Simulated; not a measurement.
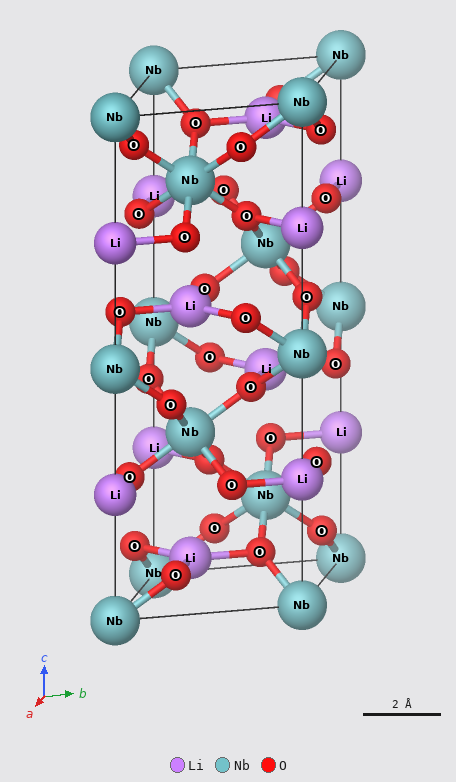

*The structure as given in the input (ball-and-stick view of the cell 3 times as large as that of the calculation, set on its symmetry axes, seen slightly off an axis). An atom can appear more than once, as a periodic image.*

Near neighbours in the periodic cell (some may lie outside the picture): Li has 3 O at 1.92 Å; Nb has 6 O at 1.97 Å; O has 1 Li at 1.92 Å and 2 Nb at 1.97 Å.

# LiNbO$_{3}$: single-point calculation

System: LiNbO$_{3}$ (R-3c, 10 atoms in the cell).
Method: DFT r2SCAN, scalar-relativistic, plane waves, PAW, no spin polarisation.

The structure derives from an entry of the Crystallography Open Database.

## The program's output
```
Engine: dft, aarch64-unknown-linux-gnu
Pseudopotentials: kind: paw
Pseudopotential: Li, paw, valence charge 3, recommended cutoff 500 eV (meta_gga), Li.paw
Pseudopotential: Nb, paw, valence charge 13, recommended cutoff 500 eV (meta_gga), Nb.paw
Pseudopotential: O, paw, valence charge 6, recommended cutoff 500 eV (meta_gga), O.paw
Functional definition: r2SCAN
  parameter k0 = 0.174
  parameter k1 = 0.065
  parameter a1 = 4.9479
  exchange = r2scan_x(k0 = k0, k1 = k1, a1 = a1)
  correlation = r2scan_c
Crystal: 10 atoms, lattice volume = 102.862 Å³
Basis set: ecut = 500 eV, 2645 PW (Γ), exchange–correlation on 160×160×160 points (64 copies of the dense FFT grid, shifted against one another)
Bands: 44, of which v1, the nominal top of the filled ones, is band 34 counted from 1 (33 counted from 0)
Symmetry: 12 space group operations
Space group: R-3c (ITA 167), of the structure as read, at distance tolerance 4.7e-5 Å
k-points: 32 of 216
Non-local potential: Li, projectors of the file, l = 0: 3, l = 1: 2, l = 2: 1
Non-local potential: Nb, projectors of the file, l = 0: 3, l = 1: 2, l = 2: 2, l = 3: 1
Non-local potential: O, projectors of the file, l = 0: 2, l = 1: 2, l = 2: 1
PAW form: soft (Blöchl's): semilocal exchange-correlation on the pseudo side does not see the compensation charge
PAW frozen core: Nb, regenerated for the run's functional (the file was generated under x = pbe(κ = 0.804, μ = 0.2195149727645171), c = pbe(β = 0.06672455060314922))
PAW frozen core: O, regenerated for the run's functional (the file was generated under x = pbe(κ = 0.804, μ = 0.2195149727645171), c = pbe(β = 0.06672455060314922))
PAW one-centre angular grid: Li, 302 points (default); XC on 327 of its mesh's 2665 points in the sphere
PAW one-centre angular grid: Nb, 590 points (default); XC on 160 Gauss nodes
PAW one-centre angular grid: O, 302 points (default); XC on 160 Gauss nodes
Initial density: superposition of atomic densities (neutral atoms: chi_scale 0, normalization atom), corrected by the library's trained network
Initial wavefunctions: pseudopotential atomic-orbital guess
Functional: x = r2scan, c = r2scan; τ floored in thin density (d = 2e-4 eV/Å³)
SCF iter   1: F=—  HF=-12960.972147 eV  |F-HF|=—  |Δ(HF+E_count)|=         —  Δρ=1.73e-2  dr2=4.22e-1  dr2_τ=6.03e-1  ethr=1.77e-3  ⟨swp⟩=5.8  Hψ=5579  notcnv=0
preconditioner: auto → Resta (q_TF=auto, 2.546 Å⁻¹)  ε∞=4.9  [insulator: Δε(μ)=3.505 eV  Ē_g=12.858 eV  σ=0.100 eV  W_gap=1.00  n_scr=26 (ndim 8)  ℏωp=25.4 eV  f_vac=0.007  D(μ)=0.00/eV (n_scr^D=0)  ε∞_Penn≈4.9]
SCF iter   2: F=—  HF=-12961.012412 eV  |F-HF|=—  |Δ(HF+E_count)|=   4.03e-2  Δρ=7.47e-3  dr2=1.93e-2  dr2_τ=2.32e-2  ethr=6.21e-4  ⟨swp⟩=2.5  Hψ=2527  notcnv=0  defer=116
SCF iter   3: F=—  HF=-12961.011036 eV  |F-HF|=—  |Δ(HF+E_count)|=   1.38e-3  Δρ=3.08e-3  dr2=5.03e-3  dr2_τ=5.61e-4  ethr=2.84e-5  ⟨swp⟩=2.0  Hψ=2036  notcnv=0  defer=84
automatic band count: iteration 3 solves 43 bands in place of 44: the levels show a gap, and the empty bands left out lie too high to hold charge; the band table lists the bands solved (type scf.n_extra_bands for more)
SCF iter   4: F=—  HF=-12961.010704 eV  |F-HF|=—  |Δ(HF+E_count)|=   3.32e-4  Δρ=1.17e-3  dr2=6.05e-4  dr2_τ=7.93e-5  ethr=7.40e-6  ⟨swp⟩=2.1  Hψ=1480  notcnv=0  defer=84
SCF iter   5: F=—  HF=-12961.010732 eV  |F-HF|=—  |Δ(HF+E_count)|=   2.73e-5  Δρ=2.11e-4  dr2=3.62e-5  dr2_τ=2.16e-6  ethr=8.90e-7  ⟨swp⟩=2.0  Hψ=2288  notcnv=0  defer=84
SCF iter   6: F=—  HF=-12961.010730 eV  |F-HF|=—  |Δ(HF+E_count)|=   2.04e-6  Δρ=2.57e-5  dr2=4.13e-7  dr2_τ=9.70e-8  ethr=5.33e-8  ⟨swp⟩=3.0  Hψ=2603  notcnv=0  defer=84
SCF iter   7: F=-12961.010730 eV  HF=-12961.010730 eV  |F-HF|=2.90e-9  |Δ(HF+E_count)|=   7.31e-8  Δρ=2.65e-6  dr2=6.03e-9  dr2_τ=2.87e-10  ethr=1.47e-10  ⟨swp⟩=9.2  Hψ=5528  notcnv=0
SCF 1 converged in 7 iterations: F = -12961.010730 eV  dr2 = 6.03e-9
  greatest PAW one-centre occupation: 1.001 electrons in one spin orbital (limit 2), on the Nb atom at site 3 (counted from 0), in its partial waves of l = 0
```

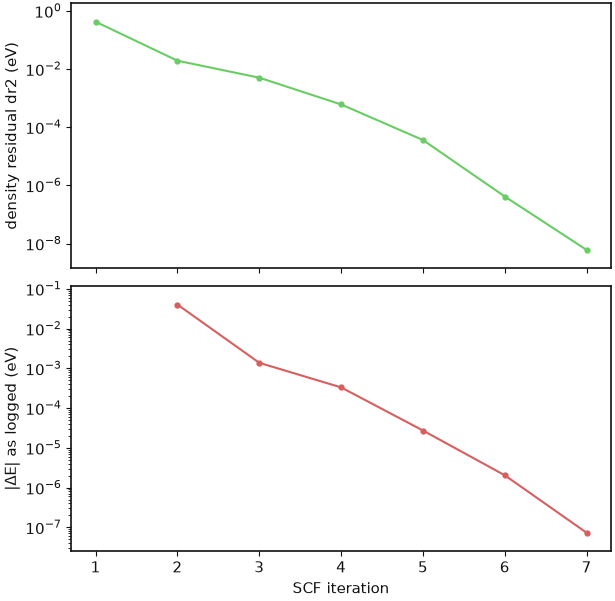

*Convergence of the self-consistent field: density residual dr2 and size of the energy change against the SCF iteration.*

The residual falls at every step.

```
SCF converged after 7 iterations
Free energy (F): -12961.010730 eV
Harris-Foulkes:  -12961.010730 eV  (|F-HF|=2.90e-9)
Internal energy: -12961.010730 eV  (E = F + TS)
E sigma→0 (E₀):  -12961.010730 eV
Fermi energy:    9.014539 eV
--- Per-component energies (eV) ---
  E_band       = -555.235490
  E_kinetic    = 1897.109515
  E_local      = -4182.734879  (includes V_loc(G=0)·N_el)
  E_nonlocal   = 443.580674
  E_hartree    = 1411.870420
  E_xc         = -805.786505
  E_vxc        = -1144.193299  (∫ρ·V_xc dr)
  E_paw        = -7180.584271  (= ΣΔE_a)
  E_vpaw       = -465.201474  (= ΣTr[D̂ρ^β])
  E_aug_tail   = 0.006330  (compensation charges beyond the density's cutoff)
  E_vtau       = 72.454500  (kinetic-family band-sum trace: ∫τ·v_τ [+ j·A + Jᵃ·Aᵃ] dr)
  E_ewald      = -4543.895507
  E_core_change = -0.576507  (= ΣΔE_core)
  E_smearing   = -0.000000  (= −TS)
  E_closure    = 0.000000  (closes the sum)
  Σ components = -12961.010730   (vs F -12961.010730, Δ=0.00e0)
--- Forces (eV/Å), atoms counted from 1 ---
  atom   1  Li     0.00000000    -0.00000000     0.00000000
  atom   2  Li    -0.00000000     0.00000000     0.00000000
  atom   3  Nb    -0.00000000    -0.00000000    -0.00000000
  atom   4  Nb     0.00000000     0.00000000     0.00000000
  atom   5  O     -0.05829632     0.00000000     0.00000000
  atom   6  O      0.02914816    -0.05048610    -0.00000000
  atom   7  O      0.02914816     0.05048610     0.00000000
  atom   8  O     -0.02914816     0.05048610     0.00000000
  atom   9  O      0.05829632    -0.00000000    -0.00000000
  atom  10  O     -0.02914816    -0.05048610    -0.00000000
  max |Σ_I F_I| component: 5.78e-19 eV/Å
--- Stress (GPa, compression-positive) ---
        5.708126      -0.000000      -0.000000
       -0.000000       5.708126      -0.000000
        0.000000      -0.000000       6.542961
  P = ⅓ Tr σ = 5.9864 GPa (59.864 kbar)
--- Band table (eV; the first three rows and the last of 32) ---
  k-point 0: bands = ["-48.5692", "-48.5492", "-36.3311", "-36.3287", "-24.1284", "-24.1284", "-24.1148", "-23.9086", "-23.9086", "-23.8710", "-10.6917", "-10.2048", "-10.2048", "-8.7820", "-8.7820", "-8.7722", "2.3218", "2.3218", "2.7097", "2.8576", "2.8576", "4.0570", "5.1562", "5.1562", "5.8248", "5.9973", "6.6608", "7.0100", "7.0100", "7.1340", "7.1340", "7.2558", "7.2558", "7.4606", "10.6204", "10.6204", "10.7429", "12.7383", "12.7383", "13.7495", "15.6501", "15.7850", "15.7850"]
  k-point 1: bands = ["-48.5678", "-48.5505", "-36.3309", "-36.3288", "-24.1153", "-24.1145", "-24.0992", "-23.9249", "-23.9242", "-23.8880", "-10.5749", "-10.1240", "-10.1194", "-8.9176", "-8.8909", "-8.8799", "2.5330", "2.5636", "2.8942", "2.9757", "3.0040", "4.0338", "4.9640", "5.1102", "5.5425", "5.9000", "6.4385", "6.6398", "6.8125", "7.0016", "7.0810", "7.1861", "7.3079", "7.4029", "10.8800", "10.9512", "11.0524", "12.8453", "12.8530", "13.5322", "15.7126", "15.8202", "16.0227"]
  k-point 2: bands = ["-48.5641", "-48.5541", "-36.3305", "-36.3293", "-24.0782", "-24.0759", "-24.0561", "-23.9681", "-23.9662", "-23.9341", "-10.2512", "-9.9039", "-9.8815", "-9.2761", "-9.1696", "-9.1604", "3.0803", "3.1045", "3.3214", "3.4122", "3.5269", "4.0481", "4.5002", "4.8129", "4.8474", "5.4737", "5.6156", "5.7460", "6.7073", "7.0267", "7.0729", "7.1332", "7.3303", "7.3400", "11.5161", "11.5732", "11.7325", "12.7846", "12.8042", "13.0111", "15.9483", "16.2128", "16.8294"]
  k-point 31: bands = ["-48.5591", "-48.5591", "-36.3299", "-36.3299", "-24.0212", "-24.0212", "-24.0212", "-24.0212", "-23.9981", "-23.9981", "-9.7926", "-9.7926", "-9.5377", "-9.5377", "-9.5377", "-9.5377", "3.6156", "3.6156", "3.6156", "3.6156", "4.1469", "4.1469", "4.5082", "4.5082", "4.5082", "4.5082", "5.0694", "5.0694", "6.8481", "6.8481", "7.1385", "7.1385", "7.1385", "7.1385", "12.2136", "12.2136", "12.5488", "12.5488", "12.5488", "12.5488", "17.0087", "17.0087", "17.0087"]
```

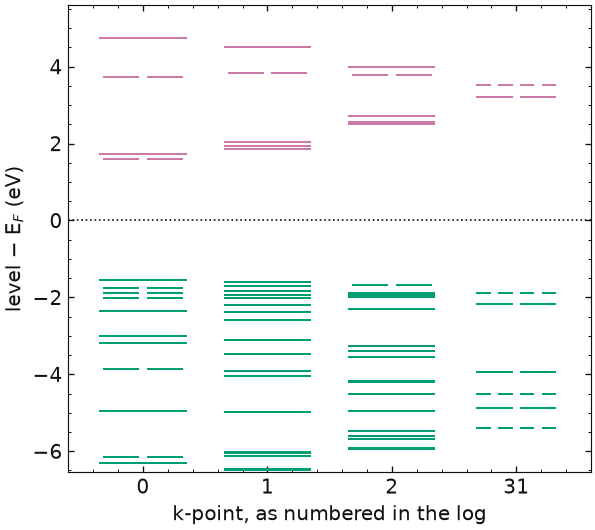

*Kohn–Sham levels near the Fermi level (dotted) at the few k-points that the log prints; levels within 0.02 eV of each other stand side by side.*

Among these points the highest filled and lowest empty levels are 3.16 eV apart; the gap on the full mesh, 3.09 eV, has an edge at a point that isn't printed.

The run was set up as follows.

## The input
```yaml
crystal:
  lattice:
    - [2.5689, 1.4831551065, 4.4995666667]
    - [-2.5689, 1.4831551065, 4.4995666667]
    - [0.0, -2.966310213, 4.4995666667]
  atoms:
    - { symbol: Li, position: [0.25, 0.25, 0.25] }
    - { symbol: Li, position: [0.75, 0.75, 0.75] }
    - { symbol: Nb, position: [0.0, 0.0, 0.0] }
    - { symbol: Nb, position: [0.5, 0.5, 0.5] }
    - { symbol: O, position: [0.12435, 0.37565, 0.75] }
    - { symbol: O, position: [0.75, 0.12435, 0.37565] }
    - { symbol: O, position: [0.37565, 0.75, 0.12435] }
    - { symbol: O, position: [0.25, 0.87565, 0.62435] }
    - { symbol: O, position: [0.87565, 0.62435, 0.25] }
    - { symbol: O, position: [0.62435, 0.25, 0.87565] }
basis:
  ecutwfc: 500
kpoints:
  mp_grid: { grid: [6, 6, 6] }
hamiltonian:
  xc: r2scan
scf:
  occupations: { method: gaussian, width: 0.1 }
output:
  forces: true
  stress: true
  eigenvalues: true
```

Run as:
```bash
dft run input.yaml --threads 2 --pin off --max-ram 5120MiB --backend cpu --events-out ev --progress --plain --runs-dir out
```

## Key numbers

- outcome: converged
- space group (tolerance 0.01 Å): R-3c (167)
- electrons treated: 68
- free energy: −12961.0107 eV
- Fermi energy: 9.015 eV
- gap on the k-point mesh: 3.09 eV
- pressure: 5.99 GPa
- largest force (length of the vector): 0.058 eV/Å
- hardware: 2 threads of Arm Neoverse V1, 24 GiB of memory available, shared host
- wall time: 11 s (CPU time 21 s)
- peak memory: 0.72 GiB

## Notes

The cell is under a pressure of 6.0 GPa at this level, so it is not at its equilibrium volume.
